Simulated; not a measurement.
**NH₃S (triplet): inputs that go wrong at distance N1–H4 along a hydrogen transfer = 1.369 Å**

2 inputs are run for NH₃S (triplet) as typed; the log has to tell whether the result can be used and what must change.

Program: an electronic-structure code, Gaussian basis. Level of theory: the settings change from run to run. These are calculated values, not measurements.

9 further runs of the same task are left out: 1 for a mislabelled method, 8 that didn't finish.

### 1 The system

The geometry derives from fragments relaxed apart (PBE0/def2-TZVP) and kept rigid, so it is no stationary point. A hydrogen atom is moved between rigid fragments.

5 atoms, charge 0, spin multiplicity 3.

Atoms are counted from 1 here; the program's logs count them from 0.

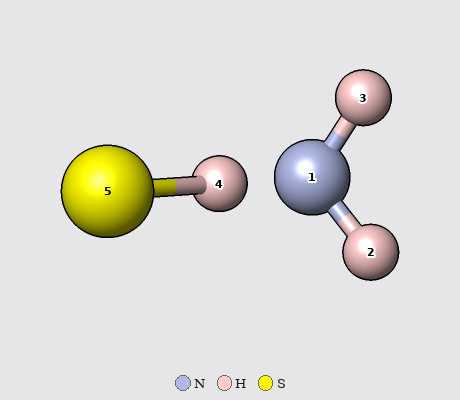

The geometry (nitrogen light blue, hydrogen pink, sulfur yellow); atoms are numbered from 1 in the order of the file.

### 2 Attempt 1

File in.yaml:

```yaml
crystal:
  periodic: [false, false, false]
  atoms:
    - {symbol: N, position_ang: [-1.986346, -0.011611, -0.018071]}
    - {symbol: H, position_ang: [-2.283626, 0.956222, -0.018071]}
    - {symbol: H, position_ang: [-2.283625, -0.413910, 0.862188]}
    - {symbol: H, position_ang: [-0.617346, -0.011611, -0.018072]}
    - {symbol: S, position_ang: [1.030654, -0.011610, -0.018072]}
basis:
  gaussian: {orbitals: cc-pVDZ}
magnetization: {spin_polarized: false, initial_magnetization: 2}
correlation: {method: sc_nevpt2, electrons: outside_noble_gas, active_space: {window: {electrons: 4, orbitals: 3}}}
scf: {lower_state_search: off}
output: {forces: true}
```

The run is started by

```
$ dft run in.yaml --threads 1 --pin off --events-out ev --progress --plain --max-ram 2393MiB
```

The program printed:

```text
Functional definition: HF
  name "HF"
  cite "Fock, Z. Phys. 61, 126 (1930) doi:10.1007/BF01340294"
  parent pbe
  exchange = exact_x
  correlation = 0
these checks for a lower state are left out or cut short: stability, starts, cluster_reference, orbital_swaps, neighbouring_geometries, increment
460 factors; integrals over basis functions are off by at most 1.7e-3 eV
mean field evaluation 1: about -12339.6339 eV, gradient 3.5e1 eV
mean field evaluation 2: about -12339.6623 eV, gradient 3.5e1 eV
mean field evaluation 4: about -12341.0210 eV, gradient 2.4e1 eV
mean field evaluation 8: about -12342.8914 eV, gradient 4.1e-1 eV
mean field evaluation 16: about -12342.8879 eV, gradient 2.4e-1 eV
mean field -12343.43784676 eV, -453.6129741856 hartree, gradient 3.6e-6 eV, S^2 2.000000; 0 other end points of the search recorded, 0 dependent functions left out
reference -12343.43784676 eV, -453.6129741856 hartree; 14, 12 occupied and 33, 35 virtual orbitals, 460 factors
state -12343.45393772 eV, -453.6135655178 hartree
state -12343.45393772 eV, -453.6135655178 hartree; corrected -12351.28860228 eV, -453.9014841296 hartree
WARN: 1 active orbitals are nearly empty or full. The corrections depend on them more than the energy does, and are more stable in an active space without them
the calculation of the forces begins
Error: an active orbital is full or empty, and SC-NEVPT2 has no forces then: leave it out of the active space
```

Wall time 0.96 s (1 thread of Arm Neoverse V2, shared host).

What is wrong: The run stopped with an error. It says: «an active orbital is full or empty, and SC-NEVPT2 has no forces then: leave it out of the active space». Cure: drop the forces, or choose an active space whose orbitals are all partly filled.

### 3 Attempt 2

File in.yaml:

```yaml
crystal:
  periodic: [false, false, false]
  atoms:
    - {symbol: N, position_ang: [-1.986346, -0.011611, -0.018071]}
    - {symbol: H, position_ang: [-2.283626, 0.956222, -0.018071]}
    - {symbol: H, position_ang: [-2.283625, -0.413910, 0.862188]}
    - {symbol: H, position_ang: [-0.617346, -0.011611, -0.018072]}
    - {symbol: S, position_ang: [1.030654, -0.011610, -0.018072]}
basis:
  gaussian: {orbitals: STO-3G}
magnetization: {spin_polarized: false, initial_magnetization: 2}
hamiltonian: {xc: {name: B3LYP}, pseudopotentials: {relativity: none}}
correlation: {method: fic_mrcisd_q, electrons: all}
```

Same command.

The program printed:

```text
Error: this correlation method needs an active space: name one as the reference
```

Run time: 0.03 s. Hardware: 1 thread of Arm Neoverse V2, shared host.

Diagnosis: The run was refused. This method needs an active space and has none. Fix: add an active_space block.

### 4 Summary

| attempt | level | ended | cause | time |
| --- | --- | --- | --- | --- |
| 1 | NEVPT2(4,3)/cc-pVDZ | stopped by an error | an active orbital is full or empty, and SC-NEVPT2 has no forces then: leave it out of the active space | 0.96 s |
| 2 | 'fic_mrcisd_q'/STO-3G | refused | this method needs an active space and has none | 0.03 s |

1 stopped by an error, 1 refused.
